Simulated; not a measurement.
**Run report: MgO2, single-point calculation**

The run: single-point calculation of MgO2 (6 atoms in the cell). Method and program: DFT PBEsol, scalar-relativistic, plane waves, PAW, PAW set soft_1, no spin polarisation.

The structure derives from a Materials Project entry. Figures and captions count atoms from 1; the log counts them from 0 in places.

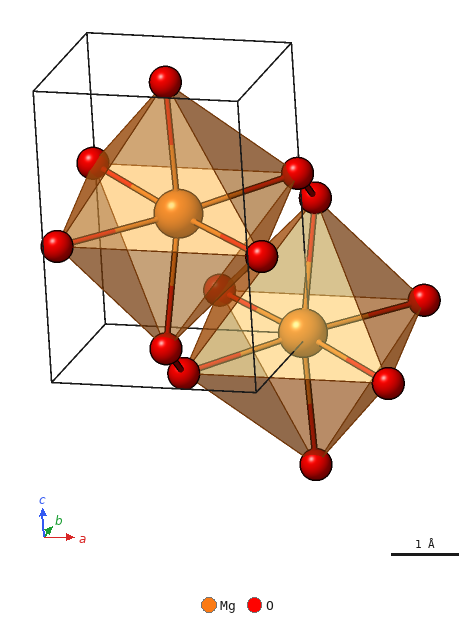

*The structure (polyhedral view of the cell of the calculation, seen slightly off an axis; polyhedra are completed across the faces of the cell). An atom can appear more than once, as a periodic image.*

**The input**
```yaml
crystal:
  lattice:
    - [-1.5839843869, 2.7435414365, 0.0]
    - [1.5839843869, 0.9145138122, 3.4568788297]
    - [3.1679687738, 1.8290276243, -3.4568788297]
  atoms:
    - { symbol: Mg, position: [-0.0232325522, -0.0365028062, 0.0100866171] }
    - { symbol: Mg, position: [0.5232325522, 0.5365028062, 0.4899133829] }
    - { symbol: O, position: [0.022189805, 0.8844373234, 0.5759414462] }
    - { symbol: O, position: [0.477810195, 0.332298827, 0.0656904786] }
    - { symbol: O, position: [0.022189805, 0.167701173, 0.4343095214] }
    - { symbol: O, position: [0.477810195, 0.6155626766, 0.9240585538] }
basis:
  ecutwfc: 520.0
kpoints:
  mp_grid: { grid: [8, 8, 6] }
hamiltonian:
  xc: pbesol
  pseudopotentials: { kind: paw, paw: { folder: soft_1 } }
scf:
  occupations: { method: gaussian, width: 0.05 }
output:
  forces: true
  stress: true
  eigenvalues: true
  write_density: true
  write_potential: true
  elf: true
  volumetric_format: npy
```

Command:
```bash
dft run input.yaml --threads 2 --pin off --max-ram 4096MiB --backend cpu --events-out ev --progress --plain --runs-dir out
```

**Output**
```
Warning: [file] the record states the generating functional pbe (its physics header spells it `PBE`), which answers neither for hamiltonian.xc's functional nor for the pbesol family's — results may be inconsistent (PPs are generated against a specific XC)
Warning: [file] the record states the generating functional pbe (its physics header spells it `PBE`), which answers neither for hamiltonian.xc's functional nor for the pbesol family's — results may be inconsistent (PPs are generated against a specific XC)
Engine: dft, aarch64-unknown-linux-gnu
Pseudopotentials: kind: paw
Pseudopotential: Mg, paw, valence charge 10, recommended cutoff 420 eV (normal), [file]
Pseudopotential: O, paw, valence charge 6, recommended cutoff 420 eV (normal), [file]
Functional definition: PBEsol
  exchange = pbesol_x
  correlation = pbesol_c
Crystal: 6 atoms, lattice volume = 60.091 Å³
Basis set: ecut = 520 eV, 1625 PW (Γ), exchange–correlation on 48×60×80 points (8 copies of the dense FFT grid, shifted against one another)
Bands: 28, of which v1, the nominal top of the filled ones, is band 22 counted from 1 (21 counted from 0)
Symmetry: 2 space group operations
Space group: P-1 (ITA 2), of the structure as read, at distance tolerance 3.9e-5 Å
k-points: 196 of 384
Non-local potential: Mg, projectors of the file, l = 0: 3, l = 1: 2, l = 2: 1
Non-local potential: O, projectors of the file, l = 0: 2, l = 1: 2, l = 2: 1
PAW form: soft (Blöchl's): semilocal exchange-correlation on the pseudo side does not see the compensation charge
PAW frozen core: Mg, regenerated for the run's functional, and the local potential with it (the file was generated under x = pbe(κ = 0.804, μ = 0.2195149727645171), c = pbe(β = 0.06672455060314922))
PAW frozen core: O, regenerated for the run's functional, and the local potential with it (the file was generated under x = pbe(κ = 0.804, μ = 0.2195149727645171), c = pbe(β = 0.06672455060314922))
PAW one-centre angular grid: Mg, 110 points (default); XC on 64 Gauss nodes
PAW one-centre angular grid: O, 110 points (default); XC on 64 Gauss nodes
Initial density: superposition of atomic densities (chi_scale 0.1, normalization cell, long waves kept (reshape's long-wave potential 0.03 eV rms))
Initial wavefunctions: pseudopotential atomic-orbital guess
Functional: x = pbesol(κ = 0.804, μ = 0.12345679012345678), c = pbesol(β = 0.046)
SCF iter   1: F=—  HF=-6069.843917 eV  |F-HF|=—  |Δ(HF+E_count)|=         —  Δρ=1.37e-1  dr2=7.04e0  ethr=3.10e-3  ⟨swp⟩=6.1  Hψ=26355  notcnv=0
preconditioner: auto → none  [insulator: Δε(μ)=2.885 eV  Ē_g=15.019 eV  σ=0.050 eV  W_gap=1.00  n_scr=14 (ndim 8)  ℏωp=25.3 eV  f_vac=0.000  D(μ)=0.00/eV (n_scr^D=0)  ε∞_Penn≈3.8]
SCF iter   2: F=—  HF=-6067.275297 eV  |F-HF|=—  |Δ(HF+E_count)|=    2.57e0  Δρ=5.36e-2  dr2=6.63e-1  ethr=3.10e-3  ⟨swp⟩=3.2  Hψ=12669  notcnv=0  defer=353
SCF iter   3: F=—  HF=-6067.148460 eV  |F-HF|=—  |Δ(HF+E_count)|=   1.27e-1  Δρ=1.28e-2  dr2=3.38e-2  ethr=1.51e-3  ⟨swp⟩=3.1  Hψ=9551  notcnv=0  defer=349
SCF iter   4: F=—  HF=-6067.154471 eV  |F-HF|=—  |Δ(HF+E_count)|=   6.01e-3  Δρ=1.20e-3  dr2=6.29e-4  ethr=7.68e-5  ⟨swp⟩=2.0  Hψ=12003  notcnv=0  defer=348
SCF iter   5: F=—  HF=-6067.154818 eV  |F-HF|=—  |Δ(HF+E_count)|=   3.47e-4  Δρ=3.07e-4  dr2=3.17e-5  ethr=1.43e-6  ⟨swp⟩=2.0  Hψ=7166  notcnv=0  defer=348
SCF iter   6: F=—  HF=-6067.154881 eV  |F-HF|=—  |Δ(HF+E_count)|=   6.24e-5  Δρ=6.85e-5  dr2=3.85e-6  ethr=7.21e-8  ⟨swp⟩=2.0  Hψ=7916  notcnv=0  defer=348
SCF iter   7: F=-6067.154880 eV  HF=-6067.154880 eV  |F-HF|=1.81e-8  |Δ(HF+E_count)|=   9.97e-7  Δρ=1.19e-5  dr2=5.38e-8  ethr=2.27e-10  ⟨swp⟩=13.4  Hψ=43876  notcnv=0
SCF 1 converged in 7 iterations: F = -6067.154880 eV  dr2 = 5.38e-8
  greatest PAW one-centre occupation: 1.000 electrons in one spin orbital (limit 2), on the Mg atom at site 1 (counted from 0), in its partial waves of l = 0
```

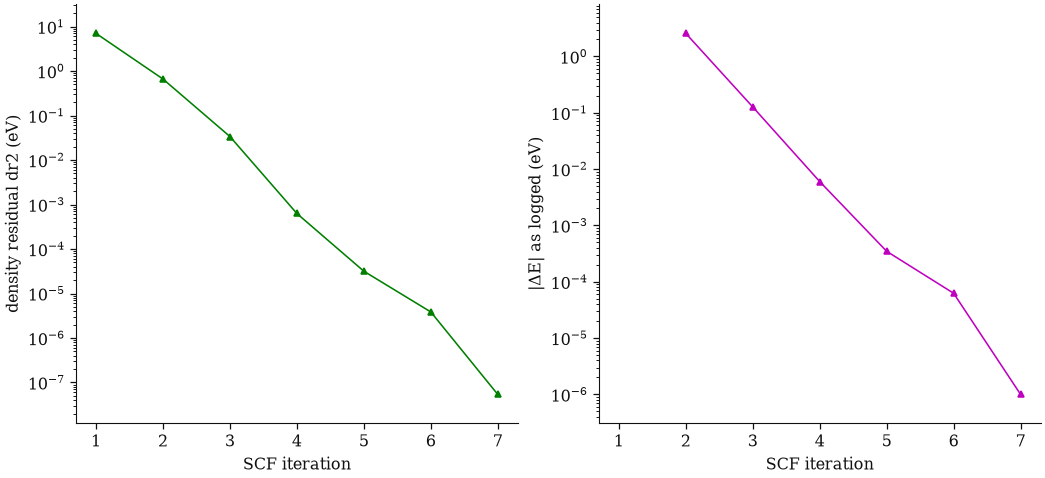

*Convergence of the self-consistent field: density residual dr2 and size of the energy change against the SCF iteration.*

The residual falls at every step.

```
SCF converged after 7 iterations
Free energy (F): -6067.154880 eV
Harris-Foulkes:  -6067.154880 eV  (|F-HF|=1.81e-8)
Internal energy: -6067.154880 eV  (E = F + TS)
E sigma→0 (E₀):  -6067.154880 eV
Fermi energy:    8.034290 eV
--- Per-component energies (eV) ---
  E_band       = -693.991012
  E_kinetic    = 814.758235
  E_local      = -4395.411634  (includes V_loc(G=0)·N_el)
  E_nonlocal   = 602.170671
  E_hartree    = 1484.976755
  E_xc         = -336.189679
  E_vxc        = -432.093576  (∫ρ·V_xc dr)
  E_paw        = -1204.705496  (= ΣΔE_a)
  E_vpaw       = -253.369953  (= ΣTr[D̂ρ^β])
  E_aug_tail   = 0.000734  (compensation charges beyond the density's cutoff)
  E_ewald      = -3033.013341
  E_core_change = 0.258876  (= ΣΔE_core)
  E_smearing   = -0.000000  (= −TS)
  E_closure    = -0.000000  (closes the sum)
  Σ components = -6067.154880   (vs F -6067.154880, Δ=0.00e0)
--- Forces (eV/Å), atoms counted from 1 ---
  atom   1  Mg     0.01033728     0.26759551     0.65702243
  atom   2  Mg    -0.01033728    -0.26759551    -0.65702243
  atom   3  O     -0.08260355    -0.21504981    -0.26273081
  atom   4  O      0.11410458     0.23489319     0.10922366
  atom   5  O     -0.11410458    -0.23489319    -0.10922366
  atom   6  O      0.08260355     0.21504981     0.26273081
  max |Σ_I F_I| component: 0.00e0 eV/Å
--- Stress (GPa, compression-positive) ---
       -0.884326      -0.275056      -0.514089
       -0.275058      -0.031671      -0.180008
       -0.514091      -0.180007       0.417014
  P = ⅓ Tr σ = -0.1663 GPa (-1.663 kbar)
--- Band table (eV; the first three rows and the last of 196) ---
  k-point 0: bands = ["-66.3645", "-66.3617", "-33.3389", "-33.3321", "-33.3234", "-33.3033", "-33.2963", "-33.2933", "-14.8826", "-14.2184", "-8.4361", "-7.6884", "-1.2253", "0.5122", "1.0786", "2.2251", "3.2255", "3.2754", "4.5937", "5.9385", "5.9877", "6.6310", "10.5051", "11.1886", "11.8639", "14.4954", "17.5309", "19.0339"]
  k-point 1: bands = ["-66.3643", "-66.3619", "-33.3375", "-33.3322", "-33.3225", "-33.3029", "-33.2979", "-33.2945", "-14.8379", "-14.2621", "-8.4040", "-7.7496", "-1.1098", "0.3276", "1.2878", "2.2799", "3.1038", "3.1462", "4.6472", "5.8589", "6.0180", "6.6049", "10.5826", "11.2423", "12.0764", "14.5308", "17.3546", "18.7374"]
  k-point 2: bands = ["-66.3638", "-66.3624", "-33.3348", "-33.3326", "-33.3190", "-33.3045", "-33.3007", "-33.2964", "-14.7157", "-14.3823", "-8.3120", "-7.8986", "-0.8061", "-0.0091", "1.6833", "2.4271", "2.6909", "2.9402", "4.8160", "5.6060", "6.1312", "6.5369", "10.7817", "11.2360", "12.7189", "14.3898", "17.2477", "18.2549"]
  k-point 195: bands = ["-66.3620", "-66.3613", "-33.3331", "-33.3318", "-33.3253", "-33.3252", "-33.3125", "-33.3046", "-14.2069", "-14.2047", "-8.6101", "-8.3665", "0.2734", "0.4316", "1.5091", "1.6482", "1.9689", "1.9747", "4.5928", "4.8106", "6.1033", "6.3042", "10.5267", "10.7840", "15.2438", "15.8051", "16.8356", "17.6947"]
```

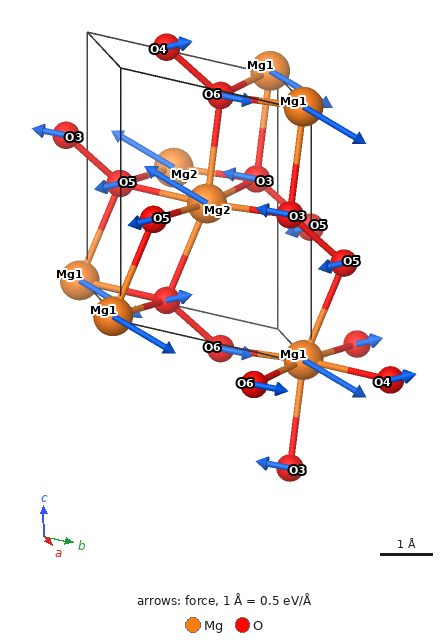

*Forces on the atoms as blue arrows (ball-and-stick view of the cell of the calculation, seen slightly off an axis; bonded neighbours outside the cell are drawn too; atoms are numbered from 1 in the order of the input).*

The largest act on Mg1, Mg2 (0.71 eV/Å); O3, O6 (0.35 eV/Å); O4, O5 (0.28 eV/Å). The geometry is not a stationary point of this energy.

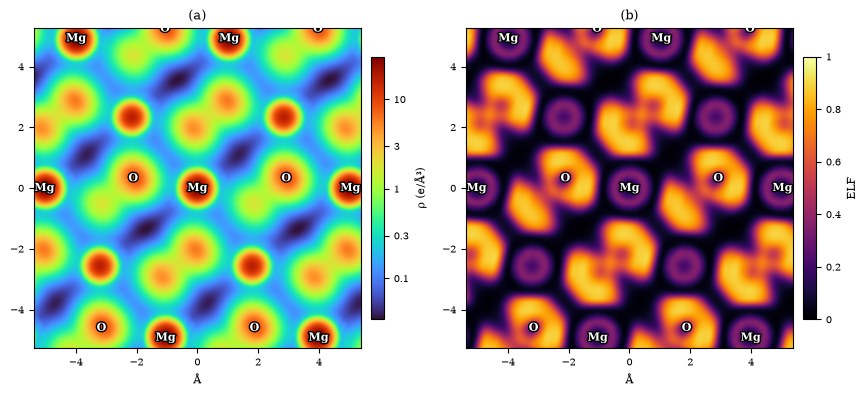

*(a) valence charge density (pseudo); (b) electron localisation function on the (110) plane of the conventional cell.*

Mg–O (2.13 Å): ρ is about 0.31 e/Å³ halfway; the ELF is about 0.35 at the midpoint. Away from the nuclei the density in this plane falls to 0.03 e/Å³ at its lowest. Core electrons are frozen (PAW), so the fields are smoothed inside the atomic spheres.

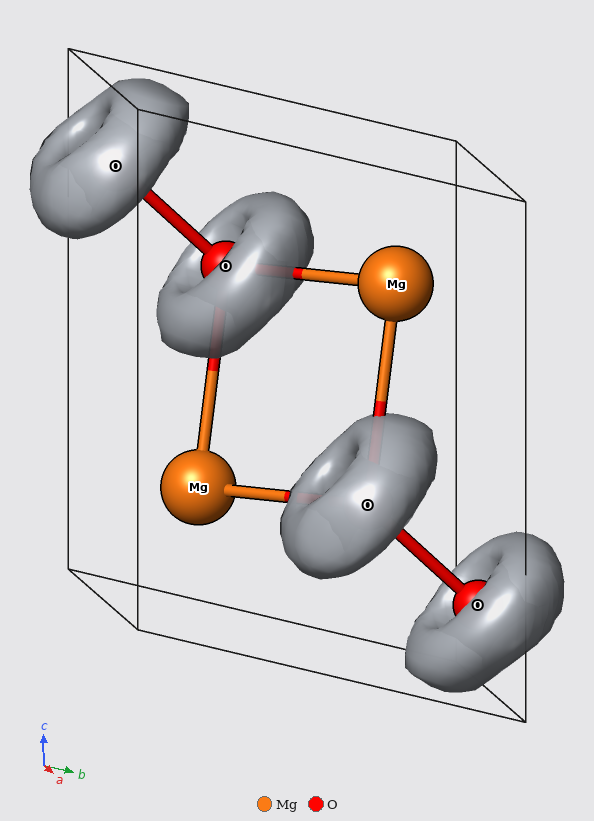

*Isosurface of the ELF at 0.8 (grey), seen slightly off an axis. Only the valence region is drawn (cores and ρ < 0.01 e/Å³ removed). Sticks mark near contacts. The outline is the cell set on symmetry axes.*

Profiles from the grid: O–O (1.47 Å): the ELF peaks at about 0.70 between the atoms. Mg–O (2.05 Å): the ELF is about 0.40 at the midpoint.

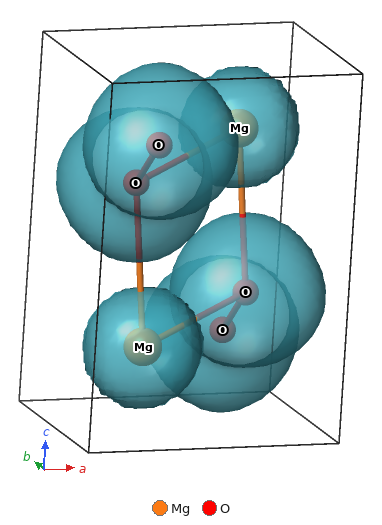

*Isosurface of the valence charge density (pseudo) at 0.4 e/Å³ (cyan), seen slightly off an axis. Sticks mark near contacts. The outline is the cell set on symmetry axes.*

At this value the density breaks into separate islands; it holds about 85 % of the electrons treated as valence (semicore included). It is pinched off along the Mg–O (2.05 Å) and Mg–O (2.11 Å) contacts. On the grid the lowest density along these lines, outside the cores, is 1.8 e/Å³ (O–O, 1.47 Å), 0.32 e/Å³ (Mg–O, 2.05 Å) and 0.27 e/Å³ (Mg–O, 2.11 Å).

**Summary**

- outcome: converged
- space group (tolerance 0.01 Å): P-1 (2)
- electrons treated: 44
- free energy: −6067.1549 eV
- Fermi energy: 8.034 eV
- gap on the k-point mesh: 2.44 eV
- pressure: −0.17 GPa
- largest force (length of the vector): 0.710 eV/Å
- hardware: 2 threads of Arm Neoverse N1, 98 GiB of memory available, shared host
- wall time: 28 s (CPU time 54 s)
- peak memory: 0.55 GiB

**Notes**

The program warns: the PAW datasets were made with another functional.
